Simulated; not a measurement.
## Single-point calculation of SrBrF

The run: single-point calculation of SrBrF (P4/nmm, 6 atoms in the cell). Method and program: DFT PBE, scalar-relativistic, plane waves, PAW, no spin polarisation.

The structure derives from an entry of the Crystallography Open Database. It belongs to a series of runs on one base structure; here: band edges sought over the zone.

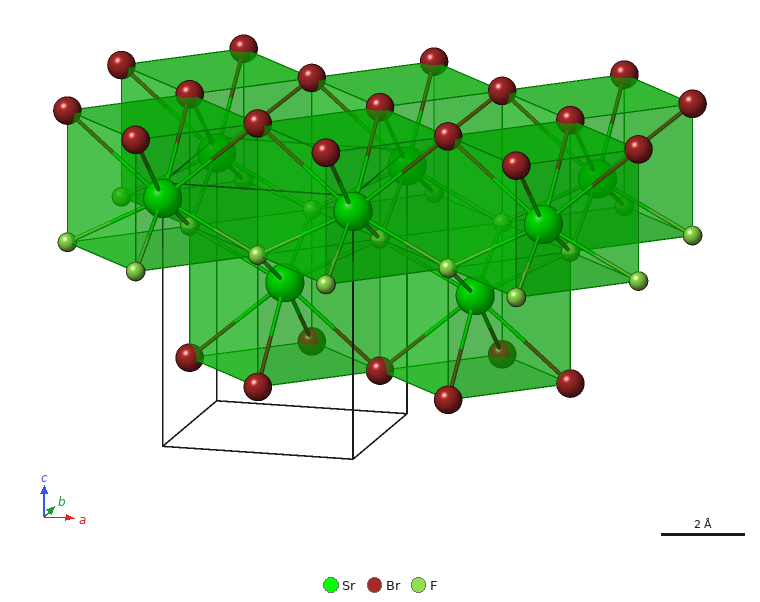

The structure (polyhedral view of the cell of the calculation, repeated 2 × 1 × 1, seen slightly off an axis; polyhedra are completed across the faces of the cell).

**Results in brief**

| quantity | value |
| --- | --- |
| outcome | converged |
| space group (tolerance 0.01 Å) | P4/nmm (129) |
| electrons treated | 48 |
| free energy | −14283.1784 eV |
| Fermi energy | 6.567 eV |
| gap on the k-point mesh | 2.92 eV |
| gap on the band path | 2.92 eV |
| pressure | 0.11 GPa |
| largest force (length of the vector) | 0.007 eV/Å |
| hardware | 1 thread of Intel Xeon (Granite Rapids), 192 GiB of memory available, shared host |
| wall time | 15 s |
| peak memory | 0.43 GiB |

**Input file**
```yaml
crystal:
  lattice:
    - [3.3765529623, 3.3765529623, 0.0]
    - [-3.3765529623, 3.3765529623, 0.0]
    - [0.0, 0.0, 6.5475515331]
  atoms:
    - { symbol: Sr, position: [0.5, 0.5, 0.5591680817] }
    - { symbol: Sr, position: [0.0, 0.0, -0.0591680817] }
    - { symbol: Br, position: [0.5, 0.0, 0.25] }
    - { symbol: F, position: [0.0, 0.5, 0.75] }
    - { symbol: F, position: [0.5, 0.0, 0.75] }
    - { symbol: Br, position: [0.0, 0.5, 0.25] }
basis:
  ecutwfc: 420
kpoints:
  mp_grid: { grid: [6, 6, 4] }
  band_path: { path: [VBM, CBM], npoints: 2 }
hamiltonian:
  xc: pbe
scf:
  occupations: { method: gaussian, width: 0.02 }
output:
  forces: true
  stress: true
  eigenvalues: true
checkpoint:
  read: start.run
  write: ck
  compress: false
  write_wavefunctions: false
  write_every: 100000
```

Launch command:
```bash
dft run input.yaml --threads 1 --pin off --max-ram 2560MiB --backend cpu --events-out ev --progress --plain --runs-dir out
```

**What the program printed**
```
Engine: dft, x86_64-unknown-linux-gnu
Pseudopotentials: kind: paw
Pseudopotential: Sr, paw, valence charge 10, recommended cutoff 420 eV (normal), Sr.paw
Pseudopotential: Br, paw, valence charge 7, recommended cutoff 420 eV (normal), Br.paw
Pseudopotential: F, paw, valence charge 7, recommended cutoff 420 eV (normal), F.paw
Functional definition: PBE
  parameter kappa = 0.804
  parameter beta = 0.06672455060314922
  exchange = pbe_x(kappa = kappa, mu = beta*pi^2/3)
  correlation = pbe_c(beta = beta)
Crystal: 6 atoms, lattice volume = 149.299 Å³
Basis set: ecut = 420 eV, 2933 PW (Γ), exchange–correlation on 64×64×90 points (8 copies of the dense FFT grid, shifted against one another)
Bands: 30, of which v1, the nominal top of the filled ones, is band 24 counted from 1 (23 counted from 0)
Symmetry: 16 space group operations
Space group: P4/nmm (ITA 129), of the structure as read, at distance tolerance 5.3e-5 Å
k-points: 30 of 144
Non-local potential: Sr, projectors of the file, l = 0: 3, l = 1: 2, l = 2: 2
Non-local potential: Br, projectors of the file, l = 0: 2, l = 1: 2, l = 2: 2
Non-local potential: F, projectors of the file, l = 0: 2, l = 1: 2, l = 2: 1
PAW form: soft (Blöchl's): semilocal exchange-correlation on the pseudo side does not see the compensation charge
PAW one-centre angular grid: Sr, 110 points (default); XC on 64 Gauss nodes
PAW one-centre angular grid: Br, 110 points (default); XC on 64 Gauss nodes
PAW one-centre angular grid: F, 110 points (default); XC on 64 Gauss nodes
Initial density: read from a saved state, or passed on in memory by an earlier SCF of this step, an earlier step, the calling program or the single point that the run made first
Stability of the state it starts from, as read at its close in the unpolarized treatment: not read negative (Ritz values of 1 − χ₀K, real part plus size of imaginary part, from 0.98 to 1.4, by its mixing steps under the symmetry group of the SCF that read it)
Initial wavefunctions: pseudopotential atomic-orbital guess
Functional: x = pbe(κ = 0.804, μ = 0.2195149727645171), c = pbe(β = 0.06672455060314922)
iter 1 solved again at ethr=8.03e-7 eV; its pass at ethr=3.10e-3 eV (dr2=3.86e-4 eV) is discarded
SCF iter   1: F=—  HF=-14283.178412 eV  |F-HF|=—  |Δ(HF+E_count)|=         —  Δρ=1.23e-6  dr2=2.12e-9  ethr=8.03e-7  ⟨swp⟩=4.0  Hψ=8607  notcnv=0
eigensolver tolerance schedule: the retry pair's looser diagonalisation over-reported the residual by 182278.49 of it (diagonalisation noise at an unbounded share of the residual, at the tolerance the schedule requests for it); recorded, not acted on — ethr = c·dr2/N_el stays at c = 1.0e-1
preconditioner: auto → Resta (q_TF=auto, 2.258 Å⁻¹)  ε∞=3.1  [insulator: Δε(μ)=2.921 eV  Ē_g=13.256 eV  σ=0.020 eV  W_gap=1.00  n_scr=28 (ndim 8)  ℏωp=19.2 eV  f_vac=0.095  D(μ)=0.00/eV (n_scr^D=0)  ε∞_Penn≈3.1]
SCF iter   2: F=—  HF=-14283.178407 eV  |F-HF|=—  |Δ(HF+E_count)|=   5.42e-6  Δρ=9.24e-7  dr2=1.22e-9  ethr=4.41e-12  ⟨swp⟩=9.5  Hψ=5150  notcnv=0
SCF iter   3: F=-14283.178407 eV  HF=-14283.178407 eV  |F-HF|=2.09e-10  |Δ(HF+E_count)|=  2.29e-10  Δρ=5.29e-7  dr2=3.95e-10  ethr=2.55e-12  ⟨swp⟩=1.0  Hψ=2309  notcnv=0
SCF 1 converged in 3 iterations: F = -14283.178407 eV  dr2 = 3.95e-10
  greatest PAW one-centre occupation: 0.986 electrons in one spin orbital (limit 2), on the Sr atom at site 1 (counted from 0), in its partial waves of l = 0
NSCF: frozen V_eff on 40 k-points
NSCF: frozen V_eff on 40 k-points
NSCF: frozen V_eff on 40 k-points
NSCF: frozen V_eff on 40 k-points
NSCF: frozen V_eff on 5 k-points
NSCF: frozen V_eff on 10 k-points
NSCF: frozen V_eff on 10 k-points
NSCF: frozen V_eff on 10 k-points
NSCF: frozen V_eff on 10 k-points
NSCF: frozen V_eff on 5 k-points
NSCF: frozen V_eff on 3 k-points
SCF converged after 3 iterations
Free energy (F): -14283.178407 eV
Harris-Foulkes:  -14283.178407 eV  (|F-HF|=2.09e-10)
Internal energy: -14283.178407 eV  (E = F + TS)
E sigma→0 (E₀):  -14283.178407 eV
Fermi energy:    6.567287 eV
--- Per-component energies (eV) ---
  E_band       = -309.035465
  E_kinetic    = 1171.276004
  E_local      = -3188.727869  (includes V_loc(G=0)·N_el)
  E_nonlocal   = 691.321251
  E_hartree    = 996.438362
  E_xc         = -1038.559730
  E_vxc        = -739.861537  (∫ρ·V_xc dr)
  E_paw        = -10282.972899  (= ΣΔE_a)
  E_vpaw       = -235.923768  (= ΣTr[D̂ρ^β])
  E_aug_tail   = 0.004096  (compensation charges beyond the density's cutoff)
  E_ewald      = -2631.957622
  E_smearing   = -0.000000  (= −TS)
  E_closure    = 0.000000  (closes the sum)
  Σ components = -14283.178407   (vs F -14283.178407, Δ=0.00e0)
--- Forces (eV/Å), atoms counted from 1 ---
  atom   1  Sr    -0.00000000     0.00000000     0.00660171
  atom   2  Sr    -0.00000000     0.00000000    -0.00660171
  atom   3  Br     0.00000000    -0.00000000    -0.00000000
  atom   4  F      0.00000000     0.00000000     0.00000000
  atom   5  F      0.00000000     0.00000000     0.00000000
  atom   6  Br     0.00000000    -0.00000000     0.00000000
  max |Σ_I F_I| component: 6.51e-19 eV/Å
--- Stress (GPa, compression-positive) ---
        0.130355      -0.000000       0.000000
       -0.000000       0.130355       0.000000
        0.000000       0.000000       0.059833
  P = ⅓ Tr σ = 0.1068 GPa (1.068 kbar)
--- Band table (eV; the first three rows and the last of 30) ---
  k-point 0: bands = ["-29.3762", "-29.3579", "-17.4041", "-17.2980", "-11.4947", "-11.4016", "-11.4016", "-11.3568", "-11.3149", "-11.3149", "-8.9415", "-8.1594", "0.4693", "0.6847", "0.6847", "0.8259", "1.2428", "1.2428", "2.0300", "2.0300", "2.9553", "3.7412", "4.6752", "4.6752", "8.0277", "8.9305", "9.9490", "10.2932", "10.6644", "11.0170"]
  k-point 1: bands = ["-29.3757", "-29.3584", "-17.4041", "-17.2979", "-11.5039", "-11.3978", "-11.3978", "-11.3476", "-11.3187", "-11.3187", "-8.9433", "-8.1634", "0.6560", "0.6858", "0.6858", "0.9550", "1.2218", "1.2218", "2.0487", "2.0487", "2.5810", "3.4994", "4.6797", "4.6797", "8.5337", "9.2022", "10.0891", "10.1835", "11.0593", "11.0593"]
  k-point 2: bands = ["-29.3752", "-29.3589", "-17.4042", "-17.2978", "-11.5122", "-11.3936", "-11.3936", "-11.3394", "-11.3228", "-11.3228", "-8.9451", "-8.1673", "0.6870", "0.6870", "0.9257", "1.1069", "1.2014", "1.2014", "2.0666", "2.0666", "2.1458", "3.2421", "4.6842", "4.6842", "9.4480", "9.5088", "9.7852", "10.3431", "10.7592", "10.8172"]
  k-point 29: bands = ["-29.3624", "-29.3624", "-17.4074", "-17.4074", "-11.4286", "-11.4286", "-11.4110", "-11.4110", "-11.2534", "-11.2534", "-8.5164", "-8.5164", "0.5141", "0.5141", "1.1723", "1.1723", "1.2620", "1.2620", "1.4233", "1.4233", "2.9296", "2.9296", "5.0933", "5.0933", "9.0488", "9.0488", "10.5256", "10.5256", "11.0943", "11.0943"]
```
